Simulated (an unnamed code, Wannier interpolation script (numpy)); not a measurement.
**Au: Hall response at cheaper and tighter settings**

Cheaper and tighter settings are run for Au. Which results move, and what do they cost?

Main program and level: unnamed code; PBEsol, plane waves, spinors with spin–orbit coupling; Wannier interpolation.

The database entry behind the starting cell differs from later determinations by our own check (0.1 to 0.3 % short, probably kX units), so it need not match the best structure at ambient conditions.

**1. The starting structure**

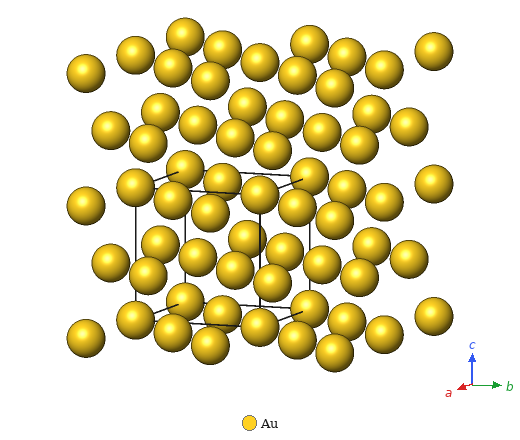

The cell as given, slightly off an axis (gold yellow). 2×2×2 cells are drawn. This picture shows the conventional cell, with its axes. Some periodic images of atoms are drawn too.

The cell is taken from the Crystallography Open Database. 

**2. SCF on spinors, the unnamed code**

Without spin–orbit coupling the spin Hall conductivity of a non-magnetic crystal vanishes, so the run uses two-component states. It also sets the energy scale for the windows of the Wannier step. A path through the zone is solved too, as a test for the model.

Input file input.yaml:

```yaml
crystal:
  lattice:
    - [0.0, 2.035, 2.035]
    - [2.035, 0.0, 2.035]
    - [2.035, 2.035, 0.0]
  atoms:
    - { symbol: Au, position: [0.0, 0.0, 0.0] }
kpoints:
  mp_grid: { grid: [7, 7, 7] }
  band_path:
    path:
      - [0.0, 0.0, 0.0]
      - [0.5, 0.0, 0.5]
      - [0.625, 0.25, 0.625]
      - [0.375, 0.375, 0.75]
      - [0.0, 0.0, 0.0]
      - [0.5, 0.5, 0.5]
    npoints: 15
scf:
  occupations: { method: fermi_dirac, width: 0.05 }
  n_extra_bands: 9
  max_iter: 120
hamiltonian:
  xc: pbesol
magnetization:
  noncollinear: true
  spin_orbit: true
output:
  write_bands: true
  eigenvalues: true
checkpoint:
  write: ck
```

Run with:

```sh
dft run input.yaml --threads 2 --pin off --max-ram 5120MiB --backend cpu --events-out ev --progress --plain --runs-dir out
```

Numbers of over 12 decimals in the logs are rounded to 6 here.

Output:

```text
scf.n_extra_bands = 9 over 19 filled bands (N_el = 19.0): the run solves 28 bands
Engine: dft, aarch64-unknown-linux-gnu
Pseudopotentials: kind: paw_fr
Pseudopotential: Au, paw_fr, valence charge 19, recommended cutoff 420 eV (normal), Au.paw#standard-fr
Functional definition: PBEsol
  exchange = pbesol_x
  correlation = pbesol_c
[...]
k-point 0: bands = [... 15 lower, 16.6162, 17.8681, 17.8681, 17.8681, 17.8681, 35.1755, 35.1755, 38.3748, ... 5 higher]
  k-point 1: bands = [... 15 lower, 16.7573, 17.6722, 17.6722, 17.9380, 17.9380, 35.4444, 35.4444, 36.2749, ... 5 higher]
  k-point 2: bands = [... 15 lower, 16.8586, 17.8517, 17.8517, 18.4317, 18.4317, 30.4273, 30.4273, 35.9688, ... 5 higher]
  k-point 19: bands = [... 15 lower, 17.6608, 19.0142, 19.0142, 24.5247, 24.5247, 26.4196, 26.4196, 27.9020, ... 5 higher]
[key lines of the parts left out:]
SCF converged after 6 iterations
Magnetization: |M| = 0.0000 μB,  M = (+0.0000, +0.0000, +0.0000) μB
Free energy (F): -13043.914295 eV
Fermi energy:    20.303785 eV
```

Run time: 3.2 s. Hardware: 2 threads of Arm Neoverse V1, shared host; peak memory 0.29 GiB.

Numbers from this step:

```yaml
fermi_energy: 20.30 eV
```

The run, held to time reversal, converged; its Fermi energy lies at 20.30 eV on this program's zero.

**3. Wannier functions**

Hall sums need up to millions of k-points, far too many to solve directly. Wannier functions carry the Hamiltonian from a coarse mesh to any point. States in the frozen window are kept exactly on the mesh, and the wide outer window gives the s and p orbitals states to project on.

Trial orbitals: Au 6s, Au 6p and Au 5d (18 spinor functions). The windows are counted from the Fermi energy of the run before: outer to 37.9 eV above it, frozen to 2.0 eV.

input.yaml, the sections that differ from step 2:

```yaml
kpoints:
  mp_grid: { grid: [7, 7, 7] }
checkpoint:
  read: ck
output:
  wannier:
    kmesh: [5, 5, 5]
    projections:
      - { species: Au, l: s, shell: 6 }
      - { species: Au, l: p, shell: 6 }
      - { species: Au, l: d, shell: 5 }
    seedname: w
    disentanglement: { window: [10.58, 58.15], frozen_window: [10.58, 22.3] }
# crystal, scf, hamiltonian, magnetization: as in step 2
```

Output:

```text
Au: the file doesn't list 6p, so it is added from the neutral free atom; the dataset's partial waves leave at most 1.8e-2 of an orbital's norm unspanned inside its sphere
[...]
Crystal: 1 atoms, lattice volume = 16.855 Å³
Basis set: ecut = 420 eV, 331 PW (Γ)
Bands: 28, of which v1, the nominal top of the filled ones, is band 19 counted from 1 (18 counted from 0)
[...]
k-point 0: bands = [... 15 lower, 16.6162, 17.8681, 17.8681, 17.8681, 17.8681, 35.1755, 35.1755, 38.3748, ... 5 higher]
  k-point 1: bands = [... 15 lower, 16.7573, 17.6722, 17.6722, 17.9380, 17.9380, 35.4444, 35.4444, 36.2749, ... 5 higher]
  k-point 2: bands = [... 15 lower, 16.8586, 17.8517, 17.8517, 18.4317, 18.4317, 30.4273, 30.4273, 35.9688, ... 5 higher]
  k-point 19: bands = [... 15 lower, 17.6608, 19.0142, 19.0142, 24.5247, 24.5247, 26.4196, 26.4196, 27.9020, ... 5 higher]
[key lines of the parts left out:]
SCF converged after 2 iterations
Magnetization: |M| = 0.0000 μB,  M = (+0.0000, +0.0000, +0.0000) μB
Free energy (F): -13043.914295 eV
Fermi energy:    20.303787 eV
```

Elapsed: 5.9 s, on 2 threads; peak memory 0.44 GiB; 10 s of CPU time.

The run wrote the overlaps, projections and energies for the next step.

**4. Berry-phase sums**

The spin Berry curvature peaks sharply where spin–orbit coupling splits states near the Fermi energy, so the sum is repeated on finer meshes, and a temperature smooths the occupation step.

A script picks the subspace from the projections, lowers the spread by a short descent, and takes spin and orbital operators from the orthonormalised projections. Pairs of states closer than 0.02 eV are damped in the spin and orbital sums (the key broadening serves the optics alone). Meshes are rounded to multiples of the Wannier mesh, and the results are averaged over the point group, which imposes its zeros and equalities. The tops of the windows are set anew from the energies on the Wannier mesh. The key l_leaves_out drops the listed p shells from the orbital operator. 

Input file berry.in:

```
seed = w
model = projections
fermi_energy = 20.30379
temperature = 300
threads = 2
electrons = 11
meshes = 35 35 35  70 70 70  105 105 105
reduce_mesh = true
outer_window = 10.58 57.81
frozen_window = 10.58 22.30
subspace_iterations = 15
spread_steps = 150
start = atomic
l_leaves_out = 2  # p shells of the metals
broadening = 0.2
bands_file = bands.tsv
path = 0 0 0  0.5 0 0.5  0.625 0.25 0.625  0.375 0.375 0.75  0 0 0  0.5 0.5 0.5
check_window = 1.5
```

Run with:

```sh
python berry.py berry.in
```

Output:

```text
Wannier interpolation of Berry-phase quantities

 bands 46, functions 18, k-points 125 (5 5 5), neighbours 8
 states in the outer window: 32 to 34; frozen: 10 to 12
 subspace: Omega_I = 13.5588 A^2 after 15 iterations; least singular value of the projections 9.60e-02; spread descent 14 steps; share on the trial orbitals 0.9891
 total spread 22.1589 A^2
   n      centre (A)                     spread (A^2)
   1    0.0000    0.0000    0.0000     1.5487
   2    0.0000    0.0000    0.0000     1.5487
   3    0.0000    0.0000    0.0000     1.9126
   4    0.0000    0.0000    0.0000     1.9126
   5    0.0000    0.0000    0.0000     1.9126
   6    0.0000    0.0000    0.0000     1.9126
[...]
sums are averaged over 96 operations of the point group (48 with time reversal)
 Fermi level of the model for 11 electrons at 300 K: 21.0115 eV (+708 meV from the typed one)

 bands on the path within 1.5 eV of the Fermi level: miss against the run's own, r.m.s. 215.4 meV, largest 389 meV (90 levels)
 model ready after 4 s

 anomalous Hall conductivity at the Fermi level (S/cm)
   mesh            T = 0: yz          zx          xy    |  T: yz          zx          xy       seconds   points summed
   35   35   35          0.0         0.0         0.0  |         0.0         0.0         0.0      11.7     42875
   70   70   70          0.0         0.0         0.0  |         0.0         0.0         0.0       3.8     13000
  105  105  105          0.0         0.0         0.0  |         0.0         0.0         0.0      10.1     35750
 mesh 35 35 35: spin Hall z:xy x:yz y:zx     355.4     355.4     355.4; orbital     225.5     225.5     225.5; Nernst   0.000   0.000   0.000
 mesh 70 70 70: spin Hall z:xy x:yz y:zx     355.7     355.7     355.7; orbital     224.0     224.0     224.0; Nernst   0.000   0.000   0.000
 mesh 105 105 105: spin Hall z:xy x:yz y:zx     355.9     355.9     355.9; orbital     224.9     224.9     224.9; Nernst   0.000   0.000   0.000
 largest part removed by the averaging on the shifted mesh 35 35 35 (noise of model and mesh): ahc 0, shc 1, ohc 1

 at the Fermi level, T = 300 K: states below 10.999, density of states 0.263 /eV a cell
[...]
plasma energies xx yy zz (eV):    9.060    9.060    9.060
[...]
spin Hall conductivity ((hbar/e) S/cm); rows current, columns field
   x         0.0        0.0        0.0
             0.0        0.0      355.9
             0.0     -355.9        0.0
   y         0.0        0.0     -355.9
             0.0        0.0        0.0
           355.9        0.0        0.0
   z         0.0      355.9        0.0
          -355.9        0.0        0.0
             0.0        0.0        0.0
 orbital (atom-centred) Hall conductivity ((hbar/e) S/cm); rows current, columns field
   x         0.0        0.0        0.0
             0.0        0.0      224.9
             0.0     -224.9        0.0
   y         0.0        0.0     -224.9
             0.0        0.0        0.0
           224.9        0.0        0.0
   z         0.0      224.9        0.0
          -224.9        0.0        0.0
             0.0        0.0        0.0
[...]
done after 30 s
```

Wall time 30 s (2 threads); peak memory 0.22 GiB.

The model misses the run's bands near the Fermi energy by more than 50 meV r.m.s. or 400 meV, so its sums are not taken as properties.

Numbers from this step:

* least singular value of the projections: 0.09596
* miss along the path near the Fermi energy, r.m.s.: 0.2154 eV
* miss along the path near the Fermi energy, largest: 0.3887 eV

**5. The state with spin–orbit coupling, the unnamed code**

The chain is run anew with the self-consistent mesh, the Wannier mesh and the top of the frozen window raised together, so their effects aren't told apart.

input.yaml, the sections that differ from step 3:

```yaml
kpoints:
  mp_grid: { grid: [9, 9, 9] }
  band_path:
    path:
      - [0.0, 0.0, 0.0]
      - [0.5, 0.0, 0.5]
      - [0.625, 0.25, 0.625]
      - [0.375, 0.375, 0.75]
      - [0.0, 0.0, 0.0]
      - [0.5, 0.5, 0.5]
    npoints: 15
output:
  write_bands: true
  eigenvalues: true
checkpoint:
  write: ck
# crystal, scf, hamiltonian, magnetization: as in step 3
```

Run with:

```sh
dft run input.yaml --threads 2 --pin off --max-ram 5120MiB --backend cpu --events-out ev --progress --plain --runs-dir out
```

Output:

```text
[...]
Crystal: 1 atoms, lattice volume = 16.855 Å³
Basis set: ecut = 420 eV, 331 PW (Γ)
Bands: 28, of which v1, the nominal top of the filled ones, is band 19 counted from 1 (18 counted from 0)
Symmetry: 48 space group operations + 48 with time reversal
[...]
k-points: 35 of 729
Projection manifold: j_resolved (fully-relativistic pseudo-atomic orbitals)
[...]
k-point 0: bands = [... 15 lower, 16.6141, 17.8657, 17.8657, 17.8657, 17.8657, 35.1757, 35.1757, 38.3746, ... 5 higher]
  k-point 1: bands = [... 15 lower, 16.6918, 17.7359, 17.7359, 17.8982, 17.8982, 35.6043, 35.6043, 36.8480, ... 5 higher]
  k-point 2: bands = [... 15 lower, 16.9131, 17.6075, 17.6075, 18.1420, 18.1420, 32.8584, 32.8584, 36.3748, ... 5 higher]
  k-point 34: bands = [... 15 lower, 17.6931, 19.0910, 19.0910, 24.2953, 24.2953, 26.9065, 26.9065, 28.1124, ... 5 higher]
[key lines of the parts left out:]
SCF converged after 6 iterations
Magnetization: |M| = 0.0000 μB,  M = (+0.0000, +0.0000, +0.0000) μB
Free energy (F): -13043.886694 eV
Fermi energy:    20.653516 eV
```

Wall time 3.2 s (2 threads); peak memory 0.31 GiB; 6 s of CPU time.

Read from the output:

* Fermi energy: 20.65 eV

The run, held to time reversal, converged; its Fermi energy lies at 20.65 eV on this program's zero.

Against the run before, the free energy moves by 28 meV an atom.

**6. Wannier functions**

The Wannier step is made anew for this run.

Trial orbitals: Au 6s, Au 6p and Au 5d (18 spinor functions). The windows are counted from the Fermi energy of the run before: outer to 37.9 eV above it, frozen to 3.0 eV.

input.yaml, the sections that differ from step 5:

```yaml
kpoints:
  mp_grid: { grid: [9, 9, 9] }
checkpoint:
  read: ck
output:
  wannier:
    kmesh: [6, 6, 6]
    projections:
      - { species: Au, l: s, shell: 6 }
      - { species: Au, l: p, shell: 6 }
      - { species: Au, l: d, shell: 5 }
    seedname: w
    disentanglement: { window: [10.58, 58.5], frozen_window: [10.58, 23.65] }
# crystal, scf, hamiltonian, magnetization: as in step 5
```

Output:

```text
[...]
Crystal: 1 atoms, lattice volume = 16.855 Å³
Basis set: ecut = 420 eV, 331 PW (Γ)
Bands: 28, of which v1, the nominal top of the filled ones, is band 19 counted from 1 (18 counted from 0)
Symmetry: 48 space group operations + 48 with time reversal
[...]
k-points: 35 of 729
Projection manifold: j_resolved (fully-relativistic pseudo-atomic orbitals)
[...]
k-point 0: bands = [... 15 lower, 16.6141, 17.8658, 17.8658, 17.8658, 17.8658, 35.1757, 35.1757, 38.3746, ... 5 higher]
  k-point 1: bands = [... 15 lower, 16.6918, 17.7359, 17.7359, 17.8983, 17.8983, 35.6043, 35.6043, 36.8480, ... 5 higher]
  k-point 2: bands = [... 15 lower, 16.9131, 17.6076, 17.6076, 18.1420, 18.1420, 32.8584, 32.8584, 36.3748, ... 5 higher]
  k-point 34: bands = [... 15 lower, 17.6931, 19.0910, 19.0910, 24.2953, 24.2953, 26.9065, 26.9065, 28.1124, ... 5 higher]
[key lines of the parts left out:]
SCF converged after 2 iterations
Magnetization: |M| = 0.0000 μB,  M = (+0.0000, +0.0000, +0.0000) μB
Free energy (F): -13043.886694 eV
Fermi energy:    20.653525 eV
```

Wall time 9.7 s (2 threads); peak memory 0.57 GiB; 17 s of CPU time.

The run wrote the overlaps, projections and energies for the next step.

**7. Interpolation on dense meshes**

The script again builds its own model from the overlaps and sums it.

berry.in, as its differences from that of step 4:

```diff
@@ -2,3 +2,3 @@
 model = projections
-fermi_energy = 20.30379
+fermi_energy = 20.65352
 temperature = 300
@@ -6,6 +6,6 @@
 electrons = 11
-meshes = 35 35 35  70 70 70  105 105 105
+meshes = 36 36 36  72 72 72  108 108 108
 reduce_mesh = true
 outer_window = 10.58 57.81
-frozen_window = 10.58 22.30
+frozen_window = 10.58 23.65
 subspace_iterations = 15
```

Run with:

```sh
python berry.py berry.in
```

Output:

```text
Wannier interpolation of Berry-phase quantities

 bands 46, functions 18, k-points 216 (6 6 6), neighbours 8
 states in the outer window: 30 to 36; frozen: 10 to 12
 subspace: Omega_I = 14.0240 A^2 after 15 iterations; least singular value of the projections 9.57e-02; spread descent 15 steps; share on the trial orbitals 0.9901
 total spread 22.9363 A^2
   n      centre (A)                     spread (A^2)
   1    0.0000    0.0000    0.0000     1.6145
   2    0.0000    0.0000    0.0000     1.6145
   3    0.0000    0.0000    0.0000     2.0112
   4    0.0000    0.0000    0.0000     2.0112
   5    0.0000    0.0000    0.0000     2.0113
   6    0.0000    0.0000    0.0000     2.0113
[...]
sums are averaged over 96 operations of the point group (48 with time reversal)
 Fermi level of the model for 11 electrons at 300 K: 20.8507 eV (+197 meV from the typed one)

 bands on the path within 1.5 eV of the Fermi level: miss against the run's own, r.m.s. 23.9 meV, largest 65 meV (108 levels)
 model ready after 7 s

 anomalous Hall conductivity at the Fermi level (S/cm)
   mesh            T = 0: yz          zx          xy    |  T: yz          zx          xy       seconds   points summed
   36   36   36          0.0         0.0         0.0  |         0.0         0.0         0.0      14.0     46656
   72   72   72          0.0         0.0         0.0  |         0.0         0.0         0.0       4.8     15552
  108  108  108          0.0         0.0         0.0  |         0.0         0.0         0.0      12.7     42120
 mesh 36 36 36: spin Hall z:xy x:yz y:zx     378.3     378.3     378.3; orbital     220.2     220.2     220.2; Nernst   0.000   0.000   0.000
 mesh 72 72 72: spin Hall z:xy x:yz y:zx     378.5     378.5     378.5; orbital     219.1     219.1     219.1; Nernst   0.000   0.000   0.000
 mesh 108 108 108: spin Hall z:xy x:yz y:zx     378.6     378.6     378.6; orbital     219.7     219.7     219.7; Nernst   0.000   0.000   0.000
 largest part removed by the averaging on the shifted mesh 36 36 36 (noise of model and mesh): ahc 0, shc 1, ohc 2

 at the Fermi level, T = 300 K: states below 10.999, density of states 0.303 /eV a cell
[...]
plasma energies xx yy zz (eV):    8.751    8.751    8.751
[...]
spin Hall conductivity ((hbar/e) S/cm); rows current, columns field
   x         0.0        0.0        0.0
             0.0        0.0      378.6
             0.0     -378.6        0.0
   y         0.0        0.0     -378.6
             0.0        0.0        0.0
           378.6        0.0        0.0
   z         0.0      378.6        0.0
          -378.6        0.0        0.0
             0.0        0.0        0.0
 orbital (atom-centred) Hall conductivity ((hbar/e) S/cm); rows current, columns field
   x         0.0        0.0        0.0
             0.0        0.0      219.7
             0.0     -219.7        0.0
   y         0.0        0.0     -219.7
             0.0        0.0        0.0
           219.7        0.0        0.0
   z         0.0      219.7        0.0
          -219.7        0.0        0.0
             0.0        0.0        0.0
[...]
done after 39 s
```

Elapsed: 39 s, on 2 threads; peak memory 0.33 GiB.

Counting electrons on the dense mesh moves the Fermi energy by +197 meV from the typed one; the mesh and smearing of the self-consistent run and the miss of the model all enter. All sums of the script use the moved value.

The model follows the run's bands within 1.5 eV of the Fermi energy to 24 meV r.m.s. and 65 meV at worst, inside the 50 and 400 meV that were set as limits.

On the meshes from coarse to fine the spin Hall component z:xy at 300 K reads 378, 378 and 379 (hbar/e) S/cm. The last step changes it by under 1 %, so at the Fermi energy the sum has settled for this model.

**8. SCF on spinors, the unnamed code**

The chain is run anew with the self-consistent mesh, the Wannier mesh and the top of the frozen window raised together, so their effects aren't told apart.

input.yaml, the sections that differ from step 6:

```yaml
kpoints:
  mp_grid: { grid: [11, 11, 11] }
  band_path:
    path:
      - [0.0, 0.0, 0.0]
      - [0.5, 0.0, 0.5]
      - [0.625, 0.25, 0.625]
      - [0.375, 0.375, 0.75]
      - [0.0, 0.0, 0.0]
      - [0.5, 0.5, 0.5]
    npoints: 15
output:
  write_bands: true
  eigenvalues: true
checkpoint:
  write: ck
# crystal, scf, hamiltonian, magnetization: as in step 6
```

Run with:

```sh
dft run input.yaml --threads 2 --pin off --max-ram 5120MiB --backend cpu --events-out ev --progress --plain --runs-dir out
```

Output:

```text
[...]
Crystal: 1 atoms, lattice volume = 16.855 Å³
Basis set: ecut = 420 eV, 331 PW (Γ)
Bands: 28, of which v1, the nominal top of the filled ones, is band 19 counted from 1 (18 counted from 0)
Symmetry: 48 space group operations + 48 with time reversal
[...]
k-points: 56 of 1331
Projection manifold: j_resolved (fully-relativistic pseudo-atomic orbitals)
[...]
k-point 0: bands = [... 15 lower, 16.6086, 17.8603, 17.8603, 17.8603, 17.8603, 35.1746, 35.1746, 38.3746, ... 5 higher]
  k-point 1: bands = [... 15 lower, 16.6566, 17.7698, 17.7698, 17.8785, 17.8785, 35.4978, 35.4978, 37.3613, ... 5 higher]
  k-point 2: bands = [... 15 lower, 16.8425, 17.5989, 17.5989, 18.0090, 18.0090, 34.3034, 34.3034, 36.3402, ... 5 higher]
  k-point 55: bands = [... 15 lower, 17.6352, 19.1347, 19.1347, 24.9720, 24.9720, 26.3933, 26.3933, 27.8021, ... 5 higher]
[key lines of the parts left out:]
SCF converged after 7 iterations
Magnetization: |M| = 0.0000 μB,  M = (+0.0000, +0.0000, +0.0000) μB
Free energy (F): -13043.872859 eV
Fermi energy:    20.791710 eV
```

Run time: 4.1 s. Hardware: 2 threads; peak memory 0.33 GiB; 7.8 s of CPU time.

Read from the output:

```yaml
fermi_energy: 20.79 eV
```

The run, held to time reversal, converged; its Fermi energy lies at 20.79 eV on this program's zero.

Against the run before, the free energy moves by 14 meV an atom.

(Part 1 of 2 ends here.)

[Logs and program files are shortened in this print: banners, set-up blocks, solver, clock and traceback lines can be left out without a mark of their own.]

[Logs are printed without paths, hosts, clocks, repeated set-up lines and the standing remarks that a program may print on its own settings, such as how far it seeks lower states.]

[Hosts, paths, dates, database ids (printed as entryN), source tags and the programs' standing remarks are cut or masked in the printed files.]

[Where a cell is said to come from a database of computed structures, the database is the Materials Project.]

[Lattice constants of own cells that a recipe calls measured were typed without a cited source.]
